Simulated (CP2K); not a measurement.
**CH3F (fluoromethane) at wB97X/def2-TZVPP**

What is the energy change on altering one bond length of CH3F (fluoromethane) at wB97X/def2-TZVPP? 

The results are computed with CP2K 2026.2.

1 further run of the same task is left out (set aside as unsound or not needed).

**The experiment to reproduce.**

NIST CCCBDB quotes, for the gas: dipole moment 1.85 D.

The results are compared with them further down.

## 1. The molecule

CH3F: 5 atoms, total charge 0, spin state singlet. SMILES: `CF`. The coordinates come from a PBE0-D4/def2-TZVP relaxation.

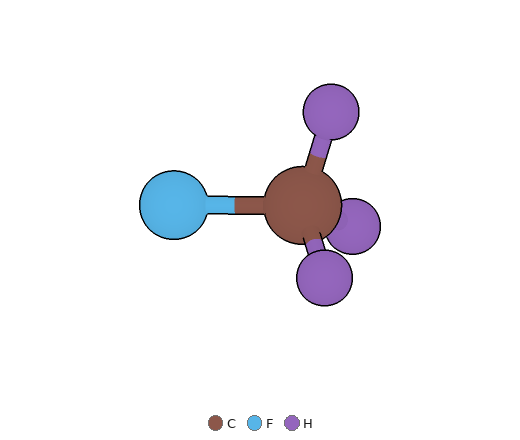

Viewed from a chosen angle; carbon brown, fluorine blue, hydrogen purple.

## 2. A single-point energy at wB97X/def2-TZVPP

calc.inp reads:

```
&FORCE_EVAL
  METHOD Quickstep
  &DFT
    BASIS_SET_FILE_NAME ./def2_tzvpp.basis
    POTENTIAL_FILE_NAME POTENTIAL
    &QS
      METHOD GAPW
      EPS_DEFAULT 1.0E-10
    &END
    ! real-space grids
    &MGRID
      CUTOFF 280
      REL_CUTOFF 50
      NGRIDS 4
    &END
    ! isolated system
    &POISSON
      PERIODIC NONE
      POISSON_SOLVER MULTIPOLE
    &END
    ! SCF settings
    &SCF
      SCF_GUESS ATOMIC
      EPS_SCF 1.0E-07
      MAX_SCF 80
      ADDED_MOS 5
      &DIAGONALIZATION
        ALGORITHM STANDARD
      &END
      &MIXING
        METHOD DIRECT_P_MIXING
        ALPHA 0.4
      &END
    &END
    ! exchange and correlation
    &XC
      &XC_FUNCTIONAL
        &HYB_GGA_XC_WB97X
        &END
      &END
      &HF
        FRACTION 1.0
        &SCREENING
          EPS_SCHWARZ 1.0E-10
        &END
        &INTERACTION_POTENTIAL
          POTENTIAL_TYPE MIX_CL
          SCALE_COULOMB 0.157706
          SCALE_LONGRANGE 0.842294
          OMEGA 0.3
        &END
        &MEMORY
          MAX_MEMORY 1050
        &END
      &END
    &END
    ! extra output
    &PRINT
      &MOMENTS
        PERIODIC F
        REFERENCE COM
        MAX_MOMENT 1
      &END
      &MO ON
        ENERGIES T
        OCCUPATION_NUMBERS T
        NDIGITS 6
        &EACH
          QS_SCF 0
        &END
        ADD_LAST NUMERIC
      &END
      &LOWDIN ON
      &END
      &HIRSHFELD OFF
      &END
    &END
  &END
  &SUBSYS
    ! box in angstrom
    &CELL
      ABC 9 8.5 8.8
      PERIODIC NONE
    &END
    &COORD
      C     -0.050700     0.032900     0.007800
      F      1.094100    -0.710500    -0.168600
      H     -0.918700    -0.626900    -0.058000
      H     -0.104800     0.796000    -0.772000
      H     -0.019800     0.508500     0.990700
    &END
    &TOPOLOGY
      &CENTER_COORDINATES
      &END
    &END
    &KIND C
      BASIS_SET def2-TZVPP
      POTENTIAL ALL
      LEBEDEV_GRID 194
      RADIAL_GRID 100
    &END
    &KIND F
      BASIS_SET def2-TZVPP
      POTENTIAL ALL
      LEBEDEV_GRID 194
      RADIAL_GRID 100
    &END
    &KIND H
      BASIS_SET def2-TZVPP
      POTENTIAL ALL
      LEBEDEV_GRID 194
      RADIAL_GRID 100
    &END
  &END
&END
&GLOBAL
  PROJECT calc
  RUN_TYPE ENERGY
  PRINT_LEVEL MEDIUM
&END
```

Started as:

```console
$ OMP_NUM_THREADS=1 cp2k.psmp -i calc.inp > calc.out 2>&1
```

Log:

```text
CP2K| version string:                                       CP2K version 2026.2
 CP2K| Input file name                                                  calc.inp

 GLOBAL| Basis set file name                                  ./def2_tzvpp.basis
 GLOBAL| Potential file name                                           POTENTIAL
 GLOBAL| Coordinate file name                                      __STD_INPUT__
 GLOBAL| Method name                                                        CP2K
 GLOBAL| Project name                                                       calc
 GLOBAL| Run type                                                         ENERGY
 GLOBAL| FFT library                                                       FFTW3
 GLOBAL| Diagonalization library                                       ScaLAPACK
 GLOBAL| Global print level                                               MEDIUM
 GLOBAL| Total number of message passing processes                             1
 GLOBAL| Number of threads for this process                                    1
 GLOBAL| CPU model name                                                  UNKNOWN

 CELL| Volume [angstrom^3]:                                           673.200000
 CELL| Vector a [angstrom]:       9.000     0.000     0.000   |a| =     9.000000
 CELL| Vector b [angstrom]:       0.000     8.500     0.000   |b| =     8.500000
 CELL| Vector c [angstrom]:       0.000     0.000     8.800   |c| =     8.800000
 CELL| Angle (b,c), alpha [degree]:                                    90.000000
 CELL| Angle (a,c), beta  [degree]:                                    90.000000
 CELL| Angle (a,b), gamma [degree]:                                    90.000000
 CELL| Numerically orthorhombic:                                             YES
 CELL| Periodicity                                                          NONE

 GENERATE|  Preliminary Number of Bonds generated:                             0
 GENERATE|  Achieved consistency in connectivity generation.

 PW_GRID| Information for grid number                                          1
 PW_GRID| Cutoff [a.u.]                                                     39.3
 PW_GRID| spherical cutoff:                                                   NO
 PW_GRID|   Bounds   1              0      49                Points:          50
 PW_GRID|   Bounds   2              0      49                Points:          50
 PW_GRID|   Bounds   3              0      49                Points:          50
 PW_GRID| Volume element (a.u.^3)  0.3634E-01     Volume (a.u.^3)      4542.9788
 PW_GRID| Grid span                                                    HALFSPACE

 DFT| Spin restricted Kohn-Sham (RKS) calculation                            RKS
 DFT| Multiplicity                                                             1
 DFT| Number of spin states                                                    1
 DFT| Charge                                                                   0
 DFT| Self-interaction correction (SIC)                                       NO
 DFT| Cutoffs: density                                              1.000000E-10
 DFT|          gradient                                             1.000000E-10
 DFT|          tau                                                  1.000000E-10
 DFT|          cutoff_smoothing_range                               0.000000E+00
 DFT| XC density smoothing                                                  NONE
 DFT| XC derivatives                                                          PW

 FUNCTIONAL| HYB_GGA_XC_WB97X:
 FUNCTIONAL| {scale=1.000, spin-unpolarized}

[... 218 lines left out ...]
  Step     Update method      Time    Convergence         Total energy    Change
[... 1 line left out ...]
  Decoupling Energy:                                               0.0000003256
[... 2 lines left out ...]
  Decoupling Energy:                                               0.0000823744
[... 1 line left out ...]
  Decoupling Energy:                                               0.0001477144
[... 1 line left out ...]
  Decoupling Energy:                                               0.0001839018
[... 1 line left out ...]
  Decoupling Energy:                                               0.0002029574
[... 1 line left out ...]
  Decoupling Energy:                                               0.0002211964
[... 1 line left out ...]
  Decoupling Energy:                                               0.0002187287
[... 1 line left out ...]
  Decoupling Energy:                                               0.0002236348
[... 1 line left out ...]
  Decoupling Energy:                                               0.0002239548
[... 1 line left out ...]
  Decoupling Energy:                                               0.0002240329
[... 1 line left out ...]
  Decoupling Energy:                                               0.0002240702
[... 1 line left out ...]
  Decoupling Energy:                                               0.0002240612
[... 1 line left out ...]
  Decoupling Energy:                                               0.0002240664
[... 1 line left out ...]
  Decoupling Energy:                                               0.0002240665
[... 2 lines left out ...]
  *** SCF run converged in    14 steps ***

  Electronic density on regular grids:        -13.3485006130        4.6514993870
  Core density on regular grids:               18.0000000000        0.0000000000
  Hard and soft densities (Lebedev):          -32.3683514797      -27.7168520411
  Total Rho_soft + Rho1_hard - Rho1_soft      -18.0000000516
  Total charge density (r-space):              -0.0000000516
  Total Rho_soft + Rho0_soft (g-space):        -0.0000000991

  Overlap energy of the core charge distribution:               0.00000248322021
  Self energy of the core charge distribution:               -137.90755818045756
  Core Hamiltonian energy:                                    -10.40348989462439
  Hartree energy:                                              34.71930508133657
  Exchange-correlation energy:                                 -3.99701078711429
  Hartree-Fock Exchange energy:                                -4.97748907777368

  GAPW| Exc from hard and soft atomic rho1:                    -8.00662549271922
  GAPW| local Eh = 1 center integrals:                         -9.19593004963390

  Total energy:                                              -139.76879591776623

 MO| EIGENVALUES AND OCCUPATION NUMBERS
 MO|
 MO|  Index      Eigenvalue [a.u.]        Eigenvalue [eV]             Occupation
 MO|      1             -24.718411            -672.622178               2.000000
 MO|      2             -10.326538            -280.999380               2.000000
 MO|      3              -1.315451             -35.795245               2.000000
[... 10 lines of this table left out ...]
 MO|     14               0.296988               8.081461               0.000000
 MO| Sum:                                                              18.000000
 MO| E(Fermi):           -0.453372 a.u.        -12.336875 eV
 MO| Band gap:            0.594504 a.u.         16.177265 eV

 !-----------------------------------------------------------------------------!
                     Mulliken Population Analysis

 #  Atom  Element  Kind  Atomic population                           Net charge
       1     C        1          6.037430                             -0.037430
       2     F        2          9.248963                             -0.248963
       3     H        3          0.903854                              0.096146
       4     H        3          0.905046                              0.094954
       5     H        3          0.904707                              0.095293
 # Total charge                             18.000000                  0.000000

 !-----------------------------------------------------------------------------!

 LOWDIN POPULATION ANALYSIS

 #  Atom  Element  Kind  Atomic population                           Net charge
       1     C        1          6.084379                             -0.084379
       2     F        2          8.907985                              0.092015
       3     H        3          1.002529                             -0.002529
       4     H        3          1.002558                             -0.002558
       5     H        3          1.002549                             -0.002549
 # Total charge                             18.000000                  0.000000

 ELECTRIC/MAGNETIC MOMENTS
  Reference Point [Bohr]              9.40001605      7.26089927      7.94449092
  Charges
    Electronic=    -18.00000000    Core=    18.00000000    Total=    -0.00000000
  Dipoles are based on the traditional operator.
  Dipole moment [Debye]
    X= -0.1518139E+01 Y=  0.9868867E+00 Z=  0.2351096E+00  Total=      1.8259159

 ENERGY| Total FORCE_EVAL ( QS ) energy [hartree]           -139.768795917766226

 MEMORY| Estimated peak process memory [MiB]                                 537

 -------------------------------------------------------------------------------
 ----                             MULTIGRID INFO                            ----
 -------------------------------------------------------------------------------
 count for grid        1:           8309          cutoff [a.u.]          140.00
 count for grid        2:           1596          cutoff [a.u.]           46.67
 count for grid        3:            451          cutoff [a.u.]           15.56
 count for grid        4:             64          cutoff [a.u.]            5.19
 total gridlevel count  :          10420

 -------------------------------------------------------------------------------
 -                                                                             -
 -                                T I M I N G                                  -
 -                                                                             -
 -------------------------------------------------------------------------------
 SUBROUTINE                       CALLS  ASD         SELF TIME        TOTAL TIME
                                MAXIMUM       AVERAGE  MAXIMUM  AVERAGE  MAXIMUM
 CP2K                                 1  1.0    0.009    0.009   19.685   19.685
 qs_energies                          1  2.0    0.000    0.000   19.393   19.393
 scf_env_do_scf                       1  3.0    0.000    0.000   19.255   19.255
 scf_env_do_scf_inner_loop           14  4.0    0.001    0.001   19.255   19.255
 qs_ks_update_qs_env                 14  5.0    0.000    0.000   18.095   18.095
 rebuild_ks_matrix                   14  6.0    0.000    0.000   18.094   18.094
 qs_ks_build_kohn_sham_matrix        14  7.0    0.002    0.002   18.094   18.094
 hfx_ks_matrix                       14  8.0    0.000    0.000    7.823    7.823
 integrate_four_center               14  9.0    0.003    0.003    7.822    7.822
 integrate_four_center_main          14 10.0    0.002    0.002    5.298    5.298
 integrate_four_center_bin           14 11.0    5.296    5.296    5.296    5.296
 qs_vxc_create                       14  8.0    0.000    0.000    5.079    5.079
 xc_vxc_pw_create                    14  9.0    0.052    0.052    5.078    5.078
 fft_wrap_pw1pw2                    257 10.3    0.004    0.004    4.175    4.175
 fft_wrap_pw1pw2_140                170 11.7    0.036    0.036    4.048    4.048
 -------------------------------------------------------------------------------

 -------------------------------------------------------------------------------
```

Run time: 20 s. Hardware: 1 thread of Arm Neoverse V1, shared host; peak memory 0.52 GiB.

(Part 1 of 2 ends here.)
